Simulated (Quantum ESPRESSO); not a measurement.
# TlInTe₂: crystal structure

TlInTe₂ in the tetragonal space group I4/mcm; a = 8.508 Å and c = 7.225 Å. This is the relaxed structure, by vdW-DF2 in Quantum ESPRESSO.

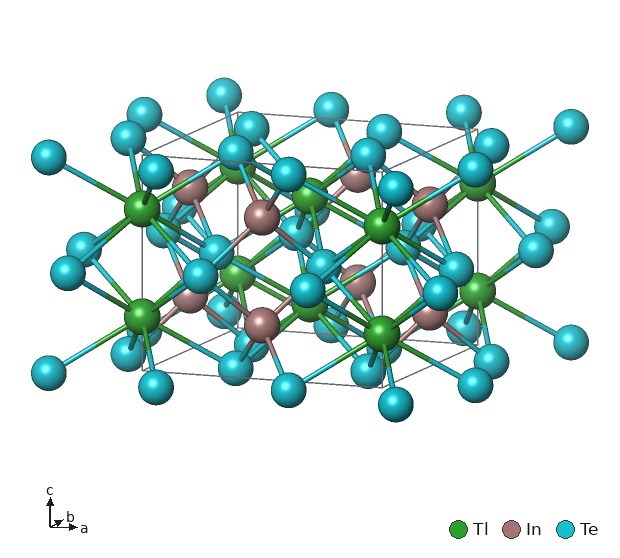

Thin lines mark the conventional cell. Atoms beyond the cell are drawn where they complete the neighbours of those inside.

## Questions

1. How many Te atoms surround each Tl, and how far away?
2. How many Te atoms surround each In, and how are they arranged?
3. And seen from Te: to which atoms is it bound?

## Answers

1. Eight Te, 3.60 Å away.
2. Four Te, at the corners of a distorted tetrahedron, 2.85 Å away.
3. To two In and four Tl.

Run time: 13 min on 4 MPI ranks of Arm Neoverse V2, shared host (Quantum ESPRESSO's pw.x, cell relaxation, rev-vdW-DF2, TlInTe2, 8 atoms, k-mesh 6×6×6, cutoff 612.3 eV).

[This study's Quantum ESPRESSO runs used version 7.5.]
